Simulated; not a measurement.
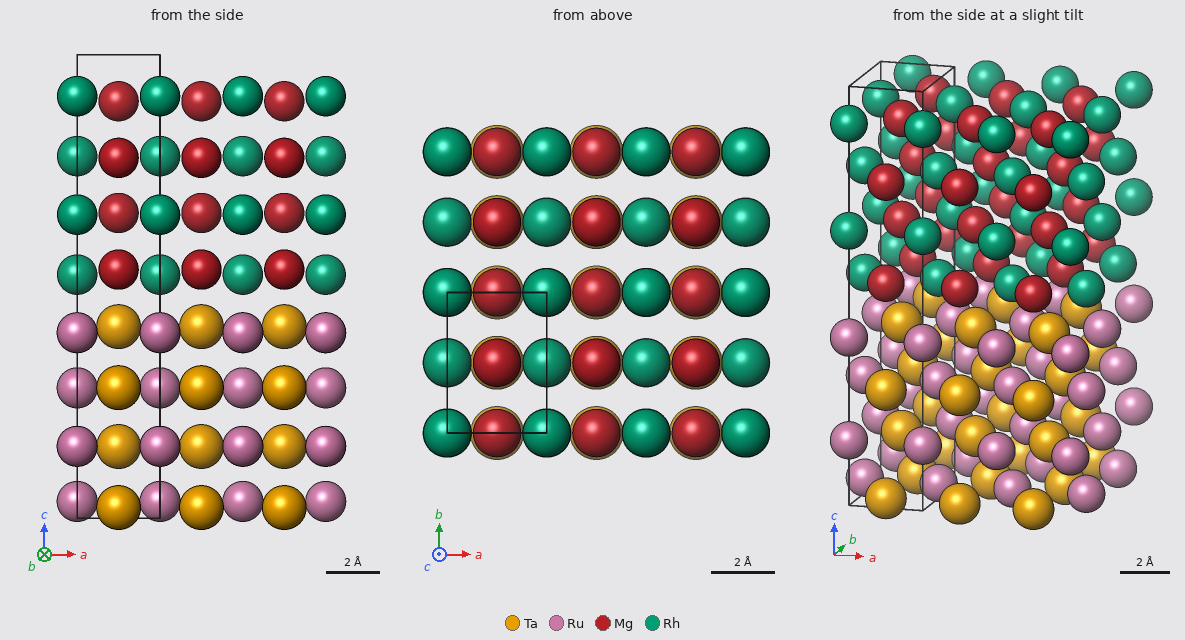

A spheres-only picture of a periodic stack of two materials, seen from the side, from above and from the side at a slight tilt; the box is the simulation cell in a reduced setting, and 3×2 cells are drawn in the plane (a layer on the cell's face shows at both ends).

**Which materials form the stack, and in what orientation?**

TaRu (1 1 0) (Pm-3m, 8 atoms) and MgRh (1 1 0) (Pm-3m, 8 atoms).

**Give the in-plane cell and the period of the stack.**

The in-plane vectors are 3.17 and 4.49 Å long, those of TaRu, to which MgRh is strained; the stack repeats after 17.8 Å.

The atoms and the stacking vector were relaxed with DFT PBE, scalar-relativistic, plane waves, PAW, the in-plane cell held. The two parents, named as they started, are listed structures, not always the stable forms, and thin layers can change their stacking on relaxation.

Time and hardware: the PBE cell relaxation behind this (16 atoms in its input) took 4.3 min (wall time) on 2 threads of Intel Xeon 6975P-C (Granite Rapids), with a peak memory of 1.8 GiB. The host was shared with other jobs. The program was a development build.
